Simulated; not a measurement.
# Relaxation around an Al interstitial in AlH₃

An Al interstitial in AlH₃, a crystal with space group R3̄c: charge state +1, in a supercell of 65 atoms whose total spin moment was set to 2 μB. The atoms were relaxed with PBEsol.

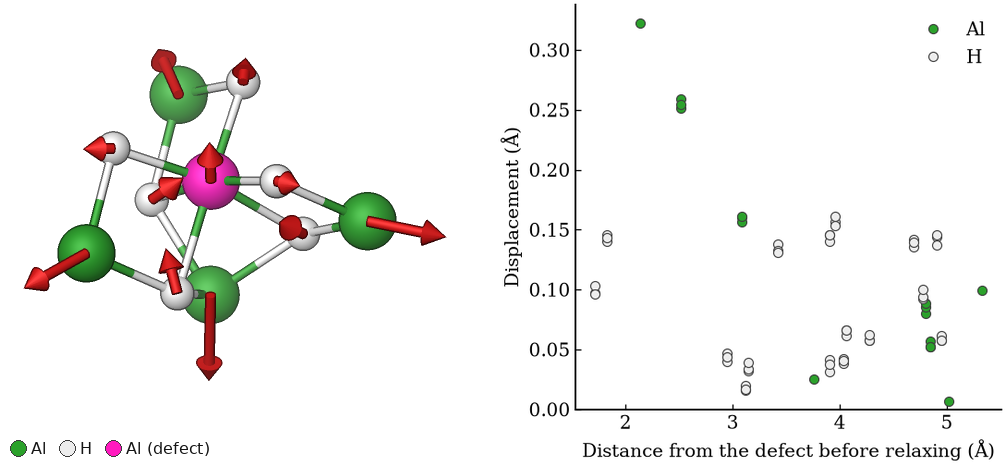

Left: the surroundings of the defect before relaxing, with arrows 5 times as long as the displacements. Right: how far each other atom moves.

The nearest neighbours of the Al atom are six H. Some of them move toward it and others away: H from 1.71–1.83 Å to 1.75–1.80 Å. Al itself leaves the site's centre by 0.15 Å. The largest displacement of another atom is 0.32 Å; beyond 4.3 Å, half the shortest distance between a defect and its periodic image, no atom moves by more than 0.15 Å.

Measured cost: 36 s on 4 threads of Arm Neoverse V1, shared host (relaxation of atoms, PBEsol, spin-polarised, Al17H48, 65 atoms, charge +1, k-mesh 1×1×1, cutoff 420 eV).
